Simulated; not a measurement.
**Geometry relaxation, with input and output: Ta₁₂SiH₄N₁₂ (part 1 of 4)**

The run: geometry relaxation of Ta₁₂SiH₄N₁₂ (slab, 29 atoms in the cell). Method and program: DFT PBE+D3(BJ), scalar-relativistic, plane waves, PAW, no spin polarisation.

The structure derives from an entry of the Crystallography Open Database. The input holds or restrains some coordinates. Forces given for the steps count only the free coordinates. It belongs to a series of runs on one base structure; here: 1 SiH4 a cell, inverted, over a hollow N-N site. Figures and captions count atoms from 1; the log counts them from 0 in places.

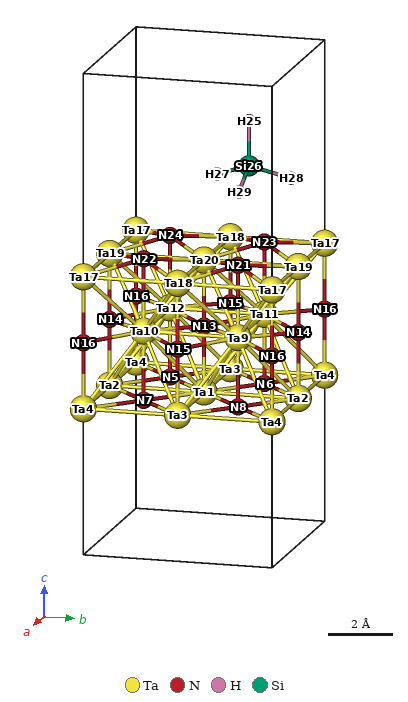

The input geometry (ball-and-stick view of the cell of the calculation, with the vacuum cut short, seen slightly off an axis; atoms are numbered from 1 in the order of the input). An atom can appear more than once, as a periodic image.

## Input file
```yaml
crystal:
  lattice:
    - [6.2014901195, 0.0, 0.0]
    - [0.0, 6.2014901195, 0.0]
    - [0.0, 0.0, 24.371315717]
  atoms:
    - { symbol: Ta, position: [0.5, 0.5, 0.3282547439] }
    - { symbol: Ta, position: [0.5, 0.0, 0.3282547439] }
    - { symbol: Ta, position: [0.0, 0.5, 0.3282547439] }
    - { symbol: Ta, position: [0.0, 0.0, 0.3282547439] }
    - { symbol: "N", position: [0.25, 0.25, 0.3282547439] }
    - { symbol: "N", position: [0.25, 0.75, 0.3282547439] }
    - { symbol: "N", position: [0.75, 0.25, 0.3282547439] }
    - { symbol: "N", position: [0.75, 0.75, 0.3282547439] }
    - { symbol: Ta, position: [0.75, 0.75, 0.4210740456] }
    - { symbol: Ta, position: [0.75, 0.25, 0.4210740456] }
    - { symbol: Ta, position: [0.25, 0.75, 0.4210740456] }
    - { symbol: Ta, position: [0.25, 0.25, 0.4210740456] }
    - { symbol: "N", position: [0.5, 0.5, 0.4166863856] }
    - { symbol: "N", position: [0.5, 0.0, 0.4166863856] }
    - { symbol: "N", position: [0.0, 0.5, 0.4166863856] }
    - { symbol: "N", position: [0.0, 0.0, 0.4166863856] }
    - { symbol: Ta, position: [0.0, 0.0, 0.5051848129] }
    - { symbol: Ta, position: [0.0, 0.5, 0.5051848129] }
    - { symbol: Ta, position: [0.5, 0.0, 0.5051848129] }
    - { symbol: Ta, position: [0.5, 0.5, 0.5051848129] }
    - { symbol: "N", position: [0.75, 0.75, 0.5180790476] }
    - { symbol: "N", position: [0.75, 0.25, 0.5180790476] }
    - { symbol: "N", position: [0.25, 0.75, 0.5180790476] }
    - { symbol: "N", position: [0.25, 0.25, 0.5180790476] }
    - { symbol: H, position: [0.3544260425, 0.6984674071, 0.6865640013] }
    - { symbol: Si, position: [0.3544260425, 0.6984674071, 0.6258368737] }
    - { symbol: H, position: [0.25, 0.5, 0.6050665547] }
    - { symbol: H, position: [0.2347731945, 0.8881307361, 0.6050665547] }
    - { symbol: H, position: [0.5785219359, 0.7072562882, 0.6050665547] }
basis:
  ecutwfc: 420
kpoints:
  mp_grid: { grid: [3, 3, 1] }
hamiltonian:
  xc: pbe
  dispersion: d3bj
scf:
  occupations: { method: gaussian, width: 0.1 }
output:
  forces: true
  eigenvalues: true
relax:
  adjacent_minimum: "off"
  f_tol: 0.04
  max_steps: 100
  constraints: [{ sites: [0, 1, 2, 3, 4, 5, 6, 7] }]
efield:
  axis: 3
  dipole_correction: true
  ramp_width: 0.04
```

Machine: 4 threads of Intel Xeon @ 2.70GHz, 189 GiB of memory available, shared host.

Command:
```bash
dft run input.yaml --threads 4 --pin off --max-ram 10240MiB --backend cpu --events-out ev --progress --plain --runs-dir out
```

## Output
```
Engine: dft, x86_64-unknown-linux-gnu
Pseudopotentials: kind: paw
Pseudopotential: Ta, paw, valence charge 13, recommended cutoff 420 eV (normal), Ta.paw
Pseudopotential: N, paw, valence charge 5, recommended cutoff 420 eV (normal), N.paw
Pseudopotential: H, paw, valence charge 1, recommended cutoff 420 eV (normal), H.paw
Pseudopotential: Si, paw, valence charge 4, recommended cutoff 420 eV (normal), Si.paw
Functional definition: PBE
  parameter kappa = 0.804
  parameter beta = 0.06672455060314922
  exchange = pbe_x(kappa = kappa, mu = beta*pi^2/3)
  correlation = pbe_c(beta = beta)
Crystal: 29 atoms, lattice volume = 937.284 Å³
Basis set: ecut = 420 eV, 18333 PW (Γ), exchange–correlation on 90×90×360 points (8 copies of the dense FFT grid, shifted against one another)
Bands: 141, of which v1, the nominal top of the filled ones, is band 112 counted from 1 (111 counted from 0)
Symmetry: 1 space group operations
Space group: P1 (ITA 1), of the structure as read, at distance tolerance 9.8e-5 Å
k-points: 5 of 9 (time reversal used)
Non-local potential: Ta, projectors of the file, l = 0: 3, l = 1: 2, l = 2: 2, l = 3: 1
Non-local potential: N, projectors of the file, l = 0: 2, l = 1: 2, l = 2: 1
Non-local potential: H, projectors of the file, l = 0: 2, l = 1: 1
Non-local potential: Si, projectors of the file, l = 0: 2, l = 1: 2, l = 2: 2
PAW form: soft (Blöchl's): semilocal exchange-correlation on the pseudo side does not see the compensation charge
PAW one-centre angular grid: Ta, 590 points (default); XC on 64 Gauss nodes
PAW one-centre angular grid: N, 110 points (default); XC on 64 Gauss nodes
PAW one-centre angular grid: H, 110 points (default); XC on 64 Gauss nodes
PAW one-centre angular grid: Si, 110 points (default); XC on 64 Gauss nodes
Initial density: superposition of atomic densities (neutral atoms: chi_scale 0, normalization atom), corrected by the library's trained network
Initial wavefunctions: pseudopotential atomic-orbital guess
Functional: x = pbe(κ = 0.804, μ = 0.2195149727645171), c = pbe(β = 0.06672455060314922)
SCF iter   1: F=—  HF=-124515.294967 eV  |F-HF|=—  |Δ(HF+E_count)|=         —  Δρ=7.21e-3  dr2=3.87e0  ethr=1.77e-3  p=0.081 e·Å  D=1.57e-2 V/Å  ΔV_dip=-0.38 eV  dr2_dipole=6.20e-1  V_vac-E_F(+/−)=3.22/3.60 eV  ⟨swp⟩=9.4  Hψ=3840  notcnv=0
efield: sawtooth ramp at fractional position 0.9874 (placed from the atoms, in the widest stretch of the axis that holds none; the zero of the levels goes with the place), width 0.0400; the density the first Hamiltonian is built on has a dipole p = 0.081 e·Å; the dipole correction subtracts the counter field D = 1.57e-2 V/Å, which shifts the + side's vacuum level by -0.38 eV against the − side's; the planar-averaged density in the ramp window peaks in size at 3.4e-5 e/Å³
preconditioner: auto → LDOS  [metal: Δε(μ)=0.008 eV  Ē_g=8.917 eV  σ=0.100 eV  W_gap=0.05  n_scr=148 (ndim 8)  ℏωp=13.7 eV  f_vac=0.607  D(μ)=18.74/eV (n_scr^D=102)  β→1.0]
SCF iter   2: F=—  HF=-124515.094986 eV  |F-HF|=—  |Δ(HF+E_count)|=   2.00e-1  Δρ=2.64e-3  dr2=2.44e-1  ethr=1.73e-3  p=0.104 e·Å  D=2.00e-2 V/Å  ΔV_dip=-0.49 eV  dr2_dipole=2.03e-2  V_vac-E_F(+/−)=3.32/3.81 eV  ⟨swp⟩=1.4  Hψ=820  notcnv=0  defer=44
SCF iter   3: F=—  HF=-124515.089538 eV  |F-HF|=—  |Δ(HF+E_count)|=   5.45e-3  Δρ=1.14e-3  dr2=4.95e-2  ethr=1.09e-4  p=0.132 e·Å  D=2.54e-2 V/Å  ΔV_dip=-0.62 eV  dr2_dipole=3.27e-3  V_vac-E_F(+/−)=3.21/3.83 eV  ⟨swp⟩=2.0  Hψ=772  notcnv=0  defer=72
SCF iter   4: F=—  HF=-124515.086572 eV  |F-HF|=—  |Δ(HF+E_count)|=   2.97e-3  Δρ=2.49e-4  dr2=1.64e-3  ethr=2.21e-5  p=0.142 e·Å  D=2.74e-2 V/Å  ΔV_dip=-0.67 eV  dr2_dipole=2.64e-7  V_vac-E_F(+/−)=3.20/3.87 eV  ⟨swp⟩=2.0  Hψ=874  notcnv=0  defer=72
SCF iter   5: F=—  HF=-124515.086884 eV  |F-HF|=—  |Δ(HF+E_count)|=   3.12e-4  Δρ=1.09e-4  dr2=2.58e-4  ethr=7.34e-7  p=0.144 e·Å  D=2.77e-2 V/Å  ΔV_dip=-0.68 eV  dr2_dipole=5.63e-6  V_vac-E_F(+/−)=3.20/3.88 eV  ⟨swp⟩=3.0  Hψ=1212  notcnv=0  defer=70
SCF iter   6: F=-124515.086847 eV  HF=-124515.086869 eV  |F-HF|=2.19e-5  |Δ(HF+E_count)|=   1.47e-5  Δρ=3.59e-5  dr2=3.43e-5  ethr=1.79e-8  p=0.145 e·Å  D=2.80e-2 V/Å  ΔV_dip=-0.68 eV  dr2_dipole=1.91e-6  V_vac-E_F(+/−)=3.20/3.89 eV  ⟨swp⟩=21.2  Hψ=4906  notcnv=0
SCF 1 converged in 6 iterations: F = -124515.086847 eV  dr2 = 3.43e-5
  greatest PAW one-centre occupation: 0.999 electrons in one spin orbital (limit 2), on the Ta atom at site 11 (counted from 0), in its partial waves of l = 0
relax step   1: F+E_penalty+E_count = -124515.08684735 eV  Δ(F+E_penalty+E_count) = +0.000e0 eV  max|allowed force component| = 8.835e-1 eV/Å  Δτ_max = 0.0000 Å  (6 SCF iters, dr2 threshold 4.00e-5 eV, accepted)
Initial density: handed on by an earlier stage of this run
Initial wavefunctions: those handed on with the density
iter 1 solved again at ethr=1.58e-4 eV; its pass at ethr=3.10e-3 eV (dr2=3.53e-1 eV) is discarded
SCF iter   1: F=—  HF=-124515.385611 eV  |F-HF|=—  |Δ(HF+E_count)|=         —  Δρ=6.41e-3  dr2=3.67e-1  ethr=1.58e-4  p=0.145 e·Å  D=2.80e-2 V/Å  ΔV_dip=-0.68 eV  dr2_dipole=1.15e-2  V_vac-E_F(+/−)=3.20/3.88 eV  ⟨swp⟩=2.0  Hψ=2475  notcnv=0  defer=59
efield: sawtooth ramp at fractional position 0.9874 (handed on by an earlier solve), width 0.0400; the density the first Hamiltonian is built on has a dipole p = 0.145 e·Å; the dipole correction subtracts the counter field D = 2.80e-2 V/Å, which shifts the + side's vacuum level by -0.68 eV against the − side's; the planar-averaged density in the ramp window peaks in size at 2.8e-6 e/Å³
preconditioner: auto → LDOS  [metal: Δε(μ)=0.017 eV  Ē_g=9.000 eV  σ=0.100 eV  W_gap=0.10  n_scr=148 (ndim 8)  ℏωp=13.7 eV  f_vac=0.602  D(μ)=24.59/eV (n_scr^D=156)  β→1.0]
SCF iter   2: F=—  HF=-124515.332092 eV  |F-HF|=—  |Δ(HF+E_count)|=   5.35e-2  Δρ=1.89e-3  dr2=4.68e-2  ethr=1.58e-4  p=0.135 e·Å  D=2.61e-2 V/Å  ΔV_dip=-0.64 eV  dr2_dipole=1.86e-5  V_vac-E_F(+/−)=3.24/3.88 eV  ⟨swp⟩=3.0  Hψ=1132  notcnv=0  defer=59
SCF iter   3: F=—  HF=-124515.321111 eV  |F-HF|=—  |Δ(HF+E_count)|=   1.10e-2  Δρ=4.31e-4  dr2=4.26e-3  ethr=2.09e-5  p=0.163 e·Å  D=3.15e-2 V/Å  ΔV_dip=-0.77 eV  dr2_dipole=1.05e-5  V_vac-E_F(+/−)=3.11/3.87 eV  ⟨swp⟩=3.0  Hψ=1246  notcnv=0  defer=60
SCF iter   4: F=—  HF=-124515.320582 eV  |F-HF|=—  |Δ(HF+E_count)|=   5.29e-4  Δρ=1.13e-4  dr2=5.72e-4  ethr=1.90e-6  p=0.163 e·Å  D=3.14e-2 V/Å  ΔV_dip=-0.77 eV  dr2_dipole=2.15e-5  V_vac-E_F(+/−)=3.10/3.87 eV  ⟨swp⟩=2.0  Hψ=974  notcnv=0  defer=60
SCF iter   5: F=—  HF=-124515.320557 eV  |F-HF|=—  |Δ(HF+E_count)|=   2.51e-5  Δρ=5.16e-5  dr2=1.10e-4  ethr=2.55e-7  p=0.161 e·Å  D=3.11e-2 V/Å  ΔV_dip=-0.76 eV  dr2_dipole=4.98e-6  V_vac-E_F(+/−)=3.11/3.87 eV  ⟨swp⟩=2.4  Hψ=929  notcnv=0  defer=60
SCF iter   6: F=-124515.320528 eV  HF=-124515.320551 eV  |F-HF|=2.29e-5  |Δ(HF+E_count)|=   5.91e-6  Δρ=1.79e-5  dr2=2.10e-5  ethr=2.18e-8  p=0.161 e·Å  D=3.11e-2 V/Å  ΔV_dip=-0.76 eV  dr2_dipole=4.91e-6  V_vac-E_F(+/−)=3.11/3.87 eV  ⟨swp⟩=19.6  Hψ=4462  notcnv=0
SCF 2 converged in 6 iterations: F = -124515.320528 eV  dr2 = 2.10e-5
  greatest PAW one-centre occupation: 0.999 electrons in one spin orbital (limit 2), on the Ta atom at site 9 (counted from 0), in its partial waves of l = 0
relax step   2: F+E_penalty+E_count = -124515.32052810 eV  Δ(F+E_penalty+E_count) = -2.337e-1 eV  max|allowed force component| = 2.597e-1 eV/Å  Δτ_max = 0.1947 Å  (6 SCF iters, dr2 threshold 4.88e-5 eV, accepted)
[... from here on the SCF iterations and repeated set-up lines of each step are left out, up to the last step ...]
SCF 3 converged in 7 iterations: F = -124515.454935 eV  dr2 = 1.66e-6
relax step   3: F+E_penalty+E_count = -124515.45493461 eV  Δ(F+E_penalty+E_count) = -1.344e-1 eV  max|allowed force component| = 4.592e-1 eV/Å  Δτ_max = 0.2000 Å  (7 SCF iters, dr2 threshold 4.22e-6 eV, accepted)
SCF 4 converged in 7 iterations: F = -124515.638211 eV  dr2 = 3.13e-6
relax step   4: F+E_penalty+E_count = -124515.63821112 eV  Δ(F+E_penalty+E_count) = -1.833e-1 eV  max|allowed force component| = 4.195e-1 eV/Å  Δτ_max = 0.1951 Å  (7 SCF iters, dr2 threshold 1.82e-5 eV, accepted)
SCF 5 converged in 6 iterations: F = -124515.733133 eV  dr2 = 5.84e-5
relax step   5: F+E_penalty+E_count = -124515.73313336 eV  Δ(F+E_penalty+E_count) = -9.492e-2 eV  max|allowed force component| = 8.738e-1 eV/Å  Δτ_max = 0.1955 Å  (6 SCF iters, dr2 threshold 1.00e-4 eV, accepted)
SCF 6 converged in 5 iterations: F = -124515.783802 eV  dr2 = 5.25e-5
relax step   6: F+E_penalty+E_count = -124515.78380195 eV  Δ(F+E_penalty+E_count) = -5.067e-2 eV  max|allowed force component| = 3.249e-1 eV/Å  Δτ_max = 0.0832 Å  (5 SCF iters, dr2 threshold 1.00e-4 eV, accepted)
SCF 7 converged in 7 iterations: F = -124515.920787 eV  dr2 = 9.51e-6
relax step   7: F+E_penalty+E_count = -124515.92078651 eV  Δ(F+E_penalty+E_count) = -1.370e-1 eV  max|allowed force component| = 5.254e-1 eV/Å  Δτ_max = 0.2000 Å  (7 SCF iters, dr2 threshold 1.46e-5 eV, accepted)
SCF 8 converged in 7 iterations: F = -124515.931428 eV  dr2 = 1.57e-5
relax step   8: F+E_penalty+E_count = -124515.93142840 eV  Δ(F+E_penalty+E_count) = -1.064e-2 eV  max|allowed force component| = 6.477e-1 eV/Å  Δτ_max = 0.1973 Å  (7 SCF iters, dr2 threshold 3.82e-5 eV, accepted)
SCF 9 converged in 6 iterations: F = -124516.055091 eV  dr2 = 2.20e-5
relax step   9: F+E_penalty+E_count = -124516.05509093 eV  Δ(F+E_penalty+E_count) = -1.237e-1 eV  max|allowed force component| = 1.931e-1 eV/Å  Δτ_max = 0.1007 Å  (6 SCF iters, dr2 threshold 1.00e-4 eV, accepted)
SCF 10 converged in 8 iterations: F = -124516.091755 eV  dr2 = 6.43e-7
relax step  10: F+E_penalty+E_count = -124516.09175508 eV  Δ(F+E_penalty+E_count) = -3.666e-2 eV  max|allowed force component| = 1.193e-1 eV/Å  Δτ_max = 0.1800 Å  (8 SCF iters, dr2 threshold 3.31e-6 eV, accepted)
SCF 11 converged in 9 iterations: F = -124516.128432 eV  dr2 = 2.06e-8
relax step  11: F+E_penalty+E_count = -124516.12843217 eV  Δ(F+E_penalty+E_count) = -3.668e-2 eV  max|allowed force component| = 9.238e-2 eV/Å  Δτ_max = 0.1939 Å  (9 SCF iters, accepted)
SCF 12 converged in 8 iterations: F = -124516.160228 eV  dr2 = 4.60e-8
relax step  12: F+E_penalty+E_count = -124516.16022844 eV  Δ(F+E_penalty+E_count) = -3.180e-2 eV  max|allowed force component| = 2.324e-1 eV/Å  Δτ_max = 0.1998 Å  (8 SCF iters, dr2 threshold 3.26e-6 eV, accepted)
SCF 13 converged in 5 iterations: F = -124516.192435 eV  dr2 = 1.48e-5
relax step  13: F+E_penalty+E_count = -124516.19243459 eV  Δ(F+E_penalty+E_count) = -3.221e-2 eV  max|allowed force component| = 2.046e-1 eV/Å  Δτ_max = 0.1940 Å  (5 SCF iters, dr2 threshold 3.24e-5 eV, accepted)
SCF 14 converged in 5 iterations: F = -124516.221377 eV  dr2 = 1.45e-5
relax step  14: F+E_penalty+E_count = -124516.22137729 eV  Δ(F+E_penalty+E_count) = -2.894e-2 eV  max|allowed force component| = 1.356e-1 eV/Å  Δτ_max = 0.1952 Å  (5 SCF iters, dr2 threshold 3.25e-5 eV, accepted)
SCF 15 converged in 7 iterations: F = -124516.246901 eV  dr2 = 8.42e-7
relax step  15: F+E_penalty+E_count = -124516.24690053 eV  Δ(F+E_penalty+E_count) = -2.552e-2 eV  max|allowed force component| = 1.586e-1 eV/Å  Δτ_max = 0.1971 Å  (7 SCF iters, dr2 threshold 8.09e-6 eV, accepted)
SCF 16 converged in 7 iterations: F = -124516.278745 eV  dr2 = 2.77e-6
relax step  16: F+E_penalty+E_count = -124516.27874469 eV  Δ(F+E_penalty+E_count) = -3.184e-2 eV  max|allowed force component| = 1.930e-1 eV/Å  Δτ_max = 0.1941 Å  (7 SCF iters, dr2 threshold 1.10e-5 eV, accepted)
SCF 17 converged in 6 iterations: F = -124516.304064 eV  dr2 = 1.83e-5
relax step  17: F+E_penalty+E_count = -124516.30406386 eV  Δ(F+E_penalty+E_count) = -2.532e-2 eV  max|allowed force component| = 2.443e-1 eV/Å  Δτ_max = 0.1954 Å  (6 SCF iters, dr2 threshold 3.72e-5 eV, accepted)
SCF 18 converged in 5 iterations: F = -124516.327214 eV  dr2 = 4.73e-5
relax step  18: F+E_penalty+E_count = -124516.32721405 eV  Δ(F+E_penalty+E_count) = -2.315e-2 eV  max|allowed force component| = 2.160e-1 eV/Å  Δτ_max = 0.1958 Å  (5 SCF iters, dr2 threshold 5.97e-5 eV, accepted)
SCF 19 converged in 5 iterations: F = -124516.357718 eV  dr2 = 2.75e-5
relax step  19: F+E_penalty+E_count = -124516.35771841 eV  Δ(F+E_penalty+E_count) = -3.050e-2 eV  max|allowed force component| = 1.458e-1 eV/Å  Δτ_max = 0.1973 Å  (5 SCF iters, dr2 threshold 3.65e-5 eV, accepted)
SCF 20 converged in 6 iterations: F = -124516.401633 eV  dr2 = 8.49e-6
relax step  20: F+E_penalty+E_count = -124516.40163300 eV  Δ(F+E_penalty+E_count) = -4.391e-2 eV  max|allowed force component| = 1.894e-1 eV/Å  Δτ_max = 0.1972 Å  (6 SCF iters, dr2 threshold 9.70e-6 eV, accepted)
SCF 21 converged in 6 iterations: F = -124516.469813 eV  dr2 = 9.92e-6
relax step  21: F+E_penalty+E_count = -124516.46981333 eV  Δ(F+E_penalty+E_count) = -6.818e-2 eV  max|allowed force component| = 2.940e-1 eV/Å  Δτ_max = 0.1952 Å  (6 SCF iters, dr2 threshold 1.64e-5 eV, accepted)
SCF 22 converged in 6 iterations: F = -124516.548466 eV  dr2 = 1.88e-5
relax step  22: F+E_penalty+E_count = -124516.54846616 eV  Δ(F+E_penalty+E_count) = -7.865e-2 eV  max|allowed force component| = 4.831e-1 eV/Å  Δτ_max = 0.1954 Å  (6 SCF iters, dr2 threshold 8.64e-5 eV, accepted)
SCF 23 converged in 6 iterations: F = -124516.614773 eV  dr2 = 2.01e-5
relax step  23: F+E_penalty+E_count = -124516.61477322 eV  Δ(F+E_penalty+E_count) = -6.631e-2 eV  max|allowed force component| = 2.330e-1 eV/Å  Δτ_max = 0.1962 Å  (6 SCF iters, dr2 threshold 1.00e-4 eV, accepted)
SCF 24 converged in 6 iterations: F = -124516.657172 eV  dr2 = 3.79e-6
relax step  24: F+E_penalty+E_count = -124516.65717184 eV  Δ(F+E_penalty+E_count) = -4.240e-2 eV  max|allowed force component| = 1.857e-1 eV/Å  Δτ_max = 0.1930 Å  (6 SCF iters, dr2 threshold 1.26e-5 eV, accepted)
SCF 25 converged in 8 iterations: F = -124516.677645 eV  dr2 = 4.46e-7
relax step  25: F+E_penalty+E_count = -124516.67764529 eV  Δ(F+E_penalty+E_count) = -2.047e-2 eV  max|allowed force component| = 2.406e-1 eV/Å  Δτ_max = 0.1950 Å  (8 SCF iters, dr2 threshold 8.02e-6 eV, accepted)
SCF 26 converged in 6 iterations: F = -124516.679544 eV  dr2 = 6.06e-6
relax step  26: F+E_penalty+E_count = -124516.67954384 eV  Δ(F+E_penalty+E_count) = -1.899e-3 eV  max|allowed force component| = 1.580e-1 eV/Å  Δτ_max = 0.1966 Å  (6 SCF iters, dr2 threshold 3.68e-5 eV, accepted)
SCF 27 converged in 6 iterations: F = -124516.694167 eV  dr2 = 2.31e-6
relax step  27: F+E_penalty+E_count = -124516.69416707 eV  Δ(F+E_penalty+E_count) = -1.462e-2 eV  max|allowed force component| = 8.239e-2 eV/Å  Δτ_max = 0.0643 Å  (6 SCF iters, dr2 threshold 1.08e-5 eV, accepted)
SCF 28 converged in 8 iterations: F = -124516.683324 eV  dr2 = 5.22e-7
relax step  28: F+E_penalty+E_count = -124516.68332433 eV  Δ(F+E_penalty+E_count) = +1.084e-2 eV  max|allowed force component| = 2.420e-1 eV/Å  Δτ_max = 0.0505 Å  (8 SCF iters, dr2 threshold 1.85e-6 eV, rejected (line search))
SCF 29 converged in 9 iterations: F = -124516.695973 eV  dr2 = 6.91e-8
relax step  29: F+E_penalty+E_count = -124516.69597268 eV  Δ(F+E_penalty+E_count) = -1.806e-3 eV  max|allowed force component| = 3.899e-2 eV/Å  Δτ_max = 0.0165 Å  (9 SCF iters, accepted)
```

Time and hardware: the PBE+D3(BJ) relaxation behind this (29 atoms in its input) took 14 min on 4 threads of Intel Xeon at 2.7 GHz. The machine was shared with other jobs. The program was a development build.
